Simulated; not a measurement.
# CaC₂: how the Seebeck coefficient falls with doping

CaC₂ (space group Immm, No. 71); a = 3.733 Å, b = 4.844 Å and c = 5.261 Å. The bands were computed in the unnamed code with PBEsol on 12 × 12 × 12 k-points. The Boltzmann equation is solved for rigid bands with a constant relaxation time τ.

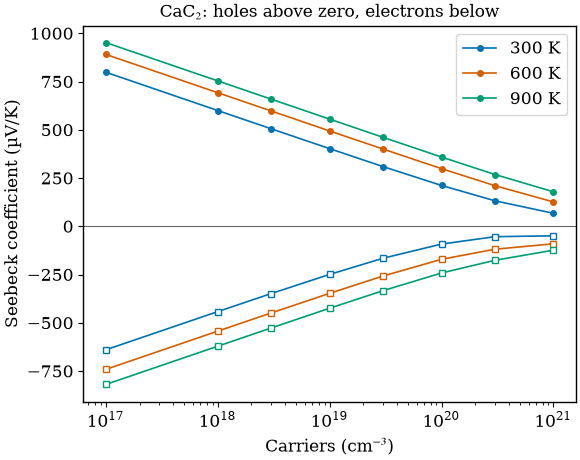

With 10²⁰ carriers per cm³ at 300 K, holes give 212 µV/K and electrons −92 µV/K. The larger value goes with the band edge that holds more states: the density-of-states masses at 300 K are 2.2 m_e for holes and 0.67 m_e for electrons, all valleys counted. Between 10¹⁸ and 10¹⁹ cm⁻³ |S| of electrons falls by 193 µV/K, close to (k_B/e) ln 10 = 198 µV/K, the step per tenfold doping when carriers are few enough for Boltzmann statistics. From 10²⁰ to 10²¹ cm⁻³ |S| of electrons falls by only 43 µV/K; at the heavier doping the Fermi level lies 0.38 eV inside the band. At every doping shown |S| is larger at 900 K than at 300 K. The structure is taken as given: this run doesn't tell whether it is the form that the compound takes at room conditions.

Measured cost of this study's runs, whether or not they are used above (unnamed code, PBEsol, CaC2, 3 atoms, cutoff 420 eV), all on 2 threads of Arm Neoverse V1, shared host:

| run | k-mesh | dense mesh | runs | wall time |
| --- | --- | --- | --- | --- |
| SCF | 6×6×6 | – | 1 | 1.7 s |
| cell relaxation | 10×10×10 | – | 2 | 8.4 to 29 s each |
| SCF | 10×10×10 | – | 1 | 3.6 s |
| SCF, dense-mesh levels and bands, from a saved state | 10×10×10 | 12×12×12 | 1 | 8.8 s |
| SCF and states at listed k-points, from a saved state | 10×10×10 | – | 3 | 4.4 to 7 s each |
